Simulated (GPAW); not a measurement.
# Core-hole calculation of the C K edge in C on a Si site in MgAl2Si2

What would an atomic-resolution core-loss or X-ray measurement see at and around this defect? System: C on a Si site in MgAl2Si2.

Program: GPAW 26.7.0. Level of theory: X-ray absorption from dipole matrix elements to empty bands, plane-wave PAW PBE. Results are calculated unless marked as measured.

### 1. Starting point

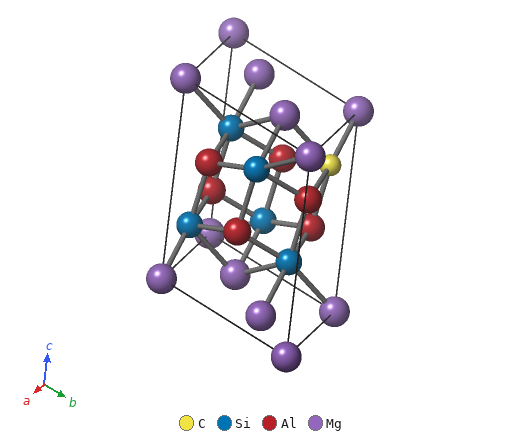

Start, viewed slightly off an axis; carbon yellow, silicon blue, aluminium red, magnesium purple. Bonds to atoms that aren't drawn are left out. Some periodic images of atoms are drawn too.

The cell holds 15 atoms: 1 C, 5 Si, 6 Al and 3 Mg. Cell: a = 7.073 Å, b = 7.073 Å, c = 7.829 Å, α = 116.9°, β = 116.9°, γ = 60.0°. It derives from MgAl2Si2. C on a Si site, neutral, in a 15-site supercell of MgAl2Si2.

As a file:

```xyz
15
Lattice="-6.1251 3.5363 0.0000 -6.1251 -3.5363 0.0000 4.0834 0.0000 6.6795" Properties=species:S:1:pos:R:3 pbc="T T T"
C    -4.0834   -2.3575    5.0519
Si   -2.0417    1.1788    5.0519
Si   -6.1251    1.1788    5.0519
Si   -6.1251   -1.1788    1.6276
Si   -4.0834    2.3575    1.6276
Si   -2.0417   -1.1788    1.6276
Al   -4.0834   -2.3575    2.4400
Al   -2.0417    1.1788    2.4400
Al   -6.1251    1.1788    2.4400
Al   -6.1251   -1.1788    4.2395
Al   -4.0834    2.3575    4.2395
Al   -2.0417   -1.1788    4.2395
Mg    0.0000    0.0000    0.0000
Mg   -4.0834    0.0000    0.0000
Mg   -8.1668    0.0000    0.0000
```

### 2. Relaxation

Bond lengths around the absorber set the edge shape, so the atoms are relaxed before any spectrum.

relax.py reads:

```python
import numpy as np
from ase import Atoms
from ase.parallel import parprint, paropen
from gpaw import GPAW, PW, FermiDirac, Mixer, MixerDif, setup_paths
from ase.optimize import BFGS

atoms = Atoms('CSi5Al6Mg3',
    cell=[[-6.12506485, 3.53630784, 0],
     [-6.12506485, -3.53630784, 0],
     [4.08337656, 0, 6.679463]],
    scaled_positions=[[0.2521117, 0.9187783, 0.756335],
     [0.585445, 0.2521117, 0.756335],
     [0.9187783, 0.585445, 0.756335],
     [0.414555, 0.7478883, 0.243665],
     [0.7478883, 0.0812217, 0.243665],
     [0.0812217, 0.414555, 0.243665],
     [0.121766, 0.7884327, 0.365298],
     [0.4550993, 0.121766, 0.365298],
     [0.7884327, 0.4550993, 0.365298],
     [0.5449007, 0.878234, 0.634702],
     [0.878234, 0.2115673, 0.634702],
     [0.2115673, 0.5449007, 0.634702],
     [0, 0, 0],
     [0.3333333, 0.3333333, 0],
     [0.6666667, 0.6666667, 0]],
    pbc=True)
atoms.calc = GPAW(legacy_gpaw=True, mode=PW(400, force_complex_dtype=True), xc='PBE', setups={},
    kpts={'size': (3, 3, 3), 'gamma': True}, occupations=FermiDirac(0.08),
    charge=0, mixer=Mixer(0.1, 5, 50), maxiter=150,
    convergence={'density': 0.0001, 'eigenstates': 1e-6}, txt='relax.txt')
steps = []
opt = BFGS(atoms, logfile='-')
opt.attach(lambda: steps.append([atoms.get_potential_energy(), float(np.linalg.norm(atoms.get_forces(), axis=1).max())]))
done = opt.run(fmax=0.06, steps=35)
out = dict(done=bool(done), steps=steps, frac=atoms.get_scaled_positions().tolist())
import json
with paropen('out.json', 'w') as f:
    json.dump(out, f)
```

On the command line:

```console
$ OMP_NUM_THREADS=1 mpirun -n 4 gpaw python relax.py
```

Numbers of over 12 decimals in the logs are rounded to 6 here.

Output:

```text
Input parameters:
  convergence: {density: 0.0001,
                eigenstates: 1e-06}
  kpts: {gamma: True,
         size: (3, 3, 3)}
  maxiter: 150
  mixer: {backend: pulay,
          beta: 0.1,
          method: separate,
          nmaxold: 5,
          weight: 50}
  mode: {ecut: 400.0,
         force_complex_dtype: True,
         name: pw}
  occupations: {fixmagmom: False,
                name: fermi-dirac,
[...]
Forces in eV/Ang:
[...]
13 Mg   -0.04633   -0.02098   -0.02475
 14 Mg    0.00501    0.05061   -0.02476
Step     Time          Energy          fmax
BFGS:    0 22:12:24      -60.794864        1.697245
BFGS:    1 22:12:36      -60.990768        1.713263
BFGS:    2 22:12:55      -62.110464        1.189414
BFGS:    3 22:13:11      -62.147413        1.851499
[...]
BFGS:   15 22:15:32      -62.448940        0.072827
BFGS:   16 22:15:39      -62.450084        0.059791
[key lines of the parts left out:]
Converged after 6 iterations.
Dipole moment: (0.837350, 3.121609, -4.014108) |e|*Ang
Free energy:    -62.450084
Fermi level: 5.19486
```

The job ended after 3.7 min (4 MPI ranks of Intel Xeon 6975P-C (Granite Rapids), shared host; peak memory 0.31 GiB).

In 16 steps the energy fell by 1664 meV (energies extrapolated to zero smearing) and the largest force to 0.060 eV/Å. Atom 1 (C; the text counts from 1, the script from 0) is among those that moved most, by 0.55 Å.

### 3. The field without a hole

The ground state comes first: it tells whether the system has a gap, which decides how the excited electron is treated.

scf.py reads:

```python
import numpy as np
from ase import Atoms
from ase.parallel import parprint, paropen
from gpaw import GPAW, PW, FermiDirac, Mixer, MixerDif, setup_paths
from gpaw.test import gen
setup_paths.insert(0, '.')
gen('C', name='nch1s', xcname='PBE', corehole=(1, 0, 0), write_xml=True)
from gpaw.mpi import world
world.barrier()

atoms = Atoms('CSi5Al6Mg3',
    cell=[[-6.12506485, 3.53630784, 0],
     [-6.12506485, -3.53630784, 0],
     [4.08337656, 0, 6.679463]],
    scaled_positions=[[0.2246337, 0.8912968, 0.6738975],
     [0.5882408, 0.2549092, 0.7647259],
     [0.915509, 0.5821769, 0.7465297],
     [0.4152327, 0.7532817, 0.2454218],
     [0.7435741, 0.0818992, 0.2454207],
     [0.0866149, 0.4102407, 0.2454212],
     [0.1192792, 0.7859464, 0.3578385],
     [0.4614022, 0.1280685, 0.3842057],
     [0.7883309, 0.4549973, 0.3649918],
     [0.5055749, 0.885484, 0.6483289],
     [0.9239363, 0.1722412, 0.6483287],
     [0.2188171, 0.5906026, 0.6483286],
     [0.0076973, 0.9995402, 0.008916],
     [0.3328741, 0.3350125, 0.0089168],
     [0.6683456, 0.6743636, 0.0089162]],
    pbc=True)
atoms.calc = calc = GPAW(legacy_gpaw=True, mode=PW(400, force_complex_dtype=True), xc='PBE', setups={0: 'nch1s'},
    kpts={'size': (4, 4, 4), 'gamma': True}, occupations=FermiDirac(0.05),
    charge=0, mixer=Mixer(0.1, 5, 50), maxiter=150,
    convergence={'density': 0.0001, 'eigenstates': 1e-6}, txt='scf.txt')
energy = atoms.get_potential_energy() + calc.get_reference_energy()
ef = calc.get_fermi_level()
out = dict(energy=energy, fermi=ef, forces=atoms.get_forces().tolist())
parprint(f'all-electron energy {energy:.4f} eV, Fermi level {ef:.4f} eV')
ev = np.array([[calc.get_eigenvalues(k, s) for k in range(len(calc.get_ibz_k_points()))] for s in range(calc.get_number_of_spins())])
out['homo'], out['lumo'], out['counts'] = ev[ev < ef].max(), ev[ev > ef].min(), sorted(set((ev < ef).sum((0, 2)).tolist()))
out['filled'] = (ev[:, 0] < ef).sum(1).tolist()
import json
with paropen('out.json', 'w') as f:
    json.dump(out, f)
```

On the command line:

```console
$ OMP_NUM_THREADS=1 mpirun -n 4 gpaw python scf.py
```

Output:

```text
Input parameters:
  convergence: {density: 0.0001,
                eigenstates: 1e-06}
  kpts: {gamma: True,
         size: (4, 4, 4)}
  maxiter: 150
  mixer: {backend: pulay,
          beta: 0.1,
          method: separate,
          nmaxold: 5,
          weight: 50}
  mode: {ecut: 400.0,
         force_complex_dtype: True,
         name: pw}
  occupations: {fixmagmom: False,
                name: fermi-dirac,
                width: 0.05}
  setups: {0: nch1s}
  xc: PBE

Initialize ...

[... PAW data sets ...]

Reference energy: -96428.823695  # eV

Spin-paired calculation

[... convergence settings ...]
Symmetries present (total): 1
  [... symmetry matrices ...]

64 k-points: 4 x 4 x 4 Monkhorst-Pack grid + [1/8,1/8,1/8]
36 k-points in the irreducible part of the Brillouin zone
       k-points in crystal coordinates                weights
   0:     0.00000000    0.00000000    0.00000000          1/64
   1:     0.00000000    0.00000000    0.25000000          2/64
   2:     0.00000000    0.00000000    0.50000000          1/64
   3:     0.00000000    0.25000000   -0.25000000          2/64
   4:     0.00000000    0.25000000    0.00000000          2/64
   5:     0.00000000    0.25000000    0.25000000          2/64
   6:     0.00000000    0.25000000    0.50000000          2/64
   7:     0.00000000    0.50000000    0.00000000          1/64
   8:     0.00000000    0.50000000    0.25000000          2/64
   9:     0.00000000    0.50000000    0.50000000          1/64
          ...
  35:     0.50000000    0.50000000    0.50000000          1/64

Wave functions: Plane wave expansion
  Cutoff energy: 400.000 eV
  Number of coefficients (min, max): 5228, 5278
  Pulay-stress correction: 0.000000 eV/Ang^3 (de/decut=0.000000)
  Using FFTW library
  Wavefunction extrapolation:
    Improved wavefunction reuse through dual PAW basis

Occupation numbers: Fermi-Dirac:
  width: 0.0500  # eV

Eigensolver
   Davidson(niter=2)

Densities:
  Coarse grid: 35*35*40 grid
  Fine grid: 70*70*80 grid
  Total Charge: 0.000000

Density mixing:
  Method: separate
  Backend: pulay
  Linear mixing parameter: 0.1
  old densities: 5
  Width of damping distribution: 1.1
  Damping of long wavelength oscillations: 50

[... Hamiltonian set-up ...]
Number of atoms: 15
Number of atomic orbitals: 72
Number of bands in calculation: 48
Number of valence electrons: 72
Bands to converge: occupied

... initialized

Initializing position-dependent things.

Density initialized from atomic densities
Creating initial wave functions:
  48 bands from LCAO basis set

                         Si
               Si    Al

              Al  C    Al
               Al    Si  Al

             Si   Al    Si
         Mg        Mg

            Mg

Atomic positions and initial magnetic moments

Positions:
   0 C     -4.083369   -2.357526    4.501273    ( 0.0000,  0.0000,  0.0000)
   1 Si    -2.041685    1.178763    5.107958    ( 0.0000,  0.0000,  0.0000)
   2 Si    -6.125061    1.178765    4.986418    ( 0.0000,  0.0000,  0.0000)
   3 Si    -6.155077   -1.195445    1.639286    ( 0.0000,  0.0000,  0.0000)
   4 Si    -4.053932    2.339886    1.639278    ( 0.0000,  0.0000,  0.0000)
   5 Si    -2.041126   -1.144440    1.639282    ( 0.0000,  0.0000,  0.0000)
   6 Al    -4.083376   -2.357540    2.390169    ( 0.0000,  0.0000,  0.0000)
[...]
12 Mg    -6.132988   -3.507462    0.059554    ( 0.0000,  0.0000,  0.0000)
  13 Mg    -4.054438   -0.007562    0.059559    ( 0.0000,  0.0000,  0.0000)
  14 Mg    -8.187773   -0.021282    0.059555    ( 0.0000,  0.0000,  0.0000)

Unit cell:
           periodic     x           y           z      points  spacing
  1. axis:    yes   -6.125065    3.536308    0.000000    35     0.1674
  2. axis:    yes   -6.125065   -3.536308    0.000000    35     0.1674
  3. axis:    yes    4.083377    0.000000    6.679463    40     0.1670

  Lengths:   7.072616   7.072616   7.828741
  Angles:  116.853343 116.853343  60.000000

Effective grid spacing dv^(1/3) = 0.1808

iter:   1   -66.101389
iter:   2   -64.205708   -1.02  -0.88
iter:   3   -62.626825   -0.90  -0.95
iter:   4   -62.485747   -1.43  -1.18
iter:   5   -62.487326   -1.84  -1.41
iter:   6   -62.535887   -1.67  -1.60
iter:   7   -62.457058   -2.56  -2.05
iter:   8   -62.454552   -3.75  -2.46
iter:   9   -62.453183c  -4.52  -2.66
iter:  10   -62.452972c  -5.25  -2.90
iter:  11   -62.452850c  -5.05  -3.05
iter:  12   -62.452784c  -5.40  -3.34
iter:  13   -62.452784c  -6.79c -3.55
iter:  14   -62.452793c  -6.54c -3.61
iter:  15   -62.452805c  -6.42c -3.86
iter:  16   -62.452793c  -6.74c -3.88
iter:  17   -62.452793c  -7.87c -4.14c

Converged after 17 iterations.

Dipole moment: (0.852727, 3.125066, -3.992864) |e|*Ang

Energy contributions relative to reference atoms: (reference = -96428.823695)

Kinetic:        +37.113772
Potential:      -22.944911
External:        +0.000000
XC:             -76.484246
Entropy (-ST):   -0.013694
Local:           -0.130561
SIC:             +0.000000
--------------------------
Free energy:    -62.459639
Extrapolated:   -62.452793

Showing only first 2 kpts
 Kpt  Band  Eigenvalues  Occupancy
  0    34      5.13125    1.73697
  0    35      5.13126    1.73694
  0    36      5.86971    0.00001
  0    37      6.62877    0.00000

  1    34      4.94634    1.99253
  1    35      5.06139    1.92781
  1    36      5.51214    0.00647
  1    37      5.62071    0.00074

Fermi level: 5.22563

No gap
No difference between direct/indirect transitions

Forces in eV/Ang:
  0 C     0.00002    0.00004   -0.02318
  1 Si   -0.00001    0.00004    0.00416
  2 Si    0.00000    0.00004    0.04495
  3 Si   -0.01195    0.03098    0.05267
  4 Si   -0.02085   -0.02583    0.05270
  5 Si    0.03281   -0.00514    0.05267
  6 Al    0.00000    0.00003    0.02313
[...]
12 Mg    0.04606   -0.03309   -0.00168
 13 Mg   -0.05168   -0.02335   -0.00168
 14 Mg    0.00562    0.05643   -0.00169
Scalar-relativistic atomic PBE calculation for C (Carbon, Z=6)
Core hole in 1s state (1s occupation: 2.0)
300 radial gridpoints.
|------------------------------------------------|
|------------------------------------------------|
[... the atom generator's iteration count ...]

Energy contributions:
-------------------------
Kinetic:      +37.662629
XC:            -5.078007
Potential:    -70.349262
-------------------------
Total:        -37.764640

state      eigenvalue         ekin         rmax
-----------------------------------------------
1s^2.0 :   -10.046298    15.958807        0.174
2s^2.0 :    -0.505334     1.651367        1.213
2p^2.0 :    -0.194204     1.221141        1.203
-----------------------------------------------
(units: Bohr and Hartree)

Generating PAW setup
Kinetic energy of the core from tauc = 31.932223
Cutoffs:
rc(s)=1.200
rc(p)=1.200
rc(d)=1.200
rc(vbar)=1.080
rc(comp)=1.200
rc(nct)=1.200

Kinetic energy of the core states: 31.917614
Charge: 0.0
Core electrons: 2.0
Valence electrons: 4.0
Pseudo-core charge: 0.031265
Shape function alpha=6.944
Pseudo-electron charge 4.035260
state    eigenvalue         norm
--------------------------------
2s(2) :    -0.505334     1.046026
*s    :     0.494666
2p(2) :    -0.194204     0.955972
*p    :     0.805796
*d    :     0.000000
--------------------------------

Diagonalizing with gridspacing h=0.050

state   all-electron     PAW
-------------------------------
2s:      -0.505334    -0.505970
2p:      -0.194204    -0.194948
*d:                    0.044948
*f:                    0.074429
-------------------------------
all-electron energy -96491.2765 eV, Fermi level 5.2256 eV
```

Run time: 47 s. Hardware: 4 MPI ranks; peak memory 0.34 GiB; 3.1 min of CPU time.

The mesh shows no gap, so the system is treated as a metal and the core electron is put at the Fermi level (neutral cell).

### 4. Cell without a hole, the energy reference

The photon energy needs a difference of total energies, so the cell and mesh of the coming hole run are first run without a hole.

Edit scf.py of step 3 so:

```diff
@@ -31,3 +31,3 @@
 atoms.calc = calc = GPAW(legacy_gpaw=True, mode=PW(400, force_complex_dtype=True), xc='PBE', setups={0: 'nch1s'},
-    kpts={'size': (4, 4, 4), 'gamma': True}, occupations=FermiDirac(0.05),
+    kpts={'size': (3, 3, 3), 'gamma': True}, occupations=FermiDirac(0.1),
     charge=0, mixer=Mixer(0.1, 5, 50), maxiter=150,
```

Output:

```text
Input parameters:
  convergence: {density: 0.0001,
                eigenstates: 1e-06}
  kpts: {gamma: True,
         size: (3, 3, 3)}
  maxiter: 150
  mixer: {backend: pulay,
          beta: 0.1,
          method: separate,
          nmaxold: 5,
          weight: 50}
  mode: {ecut: 400.0,
         force_complex_dtype: True,
         name: pw}
  occupations: {fixmagmom: False,
                name: fermi-dirac,
[...]
--------------------------------
2s(2) :    -0.505334     1.046026
*s    :     0.494666
2p(2) :    -0.194204     0.955972
*p    :     0.805796
*d    :     0.000000
--------------------------------

Diagonalizing with gridspacing h=0.050

state   all-electron     PAW
-------------------------------
2s:      -0.505334    -0.505970
2p:      -0.194204    -0.194948
*d:                    0.044948
*f:                    0.074429
-------------------------------
all-electron energy -96491.2456 eV, Fermi level 5.1990 eV
[key lines of the parts left out:]
Converged after 16 iterations.
Dipole moment: (0.835493, 3.122018, -4.017061) |e|*Ang
Free energy:    -62.466247
Fermi level: 5.19896
```

Elapsed: 23 s, on 4 MPI ranks; peak memory 0.3 GiB; 90 s of CPU time.

Reference energy: -96491.246 eV with the cores included.

(Part 1 of 3 ends here.)

[Banner, clock and machine lines of the logs are left out without a mark of their own.]

[Logs are printed without paths, hosts, clocks, repeated set-up lines and the standing remarks that a program may print on its own settings, such as how far it seeks lower states.]

[Hosts, paths, dates, database ids (printed as entryN), source tags and the programs' standing remarks are cut or masked in the printed files.]

[Lists of maxima count a maximum above −3 eV only where it reaches 4 % of the highest in the window and stands out from its surroundings by 2 % of it (1.5 % where it reaches 55 %); shoulders and weaker maxima are passed over, and of the rest the first, up to two pre-edge ones and the few strongest are named.]
